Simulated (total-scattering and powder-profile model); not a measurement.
# Li₂MgGeO₄ on a powder diffractometer, simulated

Li₂MgGeO₄ in the orthorhombic space group Pmn2₁; a = 6.286 Å, b = 5.465 Å and c = 4.979 Å (computed by DFT). The scan is simulated, not measured: kinematic lines for neutrons of 1.5402 Å (nuclear scattering alone), an instrument's peak width, crystallites of 25 nm and a microstrain of 0.1 %, a background and counting noise.

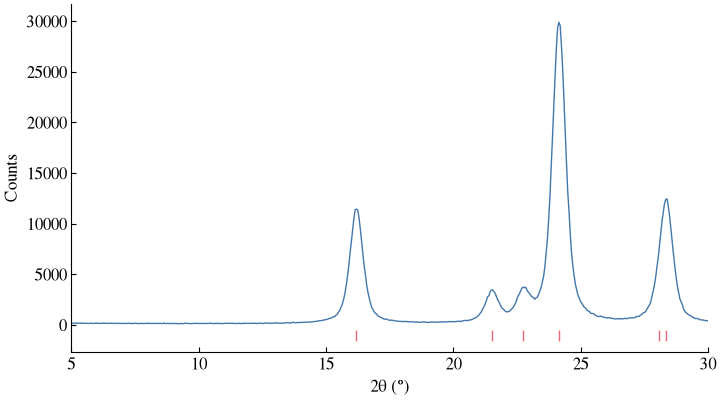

The ticks mark the lines that reach 0.4 % of the strongest; all five that reach 3 % of the strongest form maxima of their own. The highest peak, at 24.15°, is (011) with d = 3.681 Å.
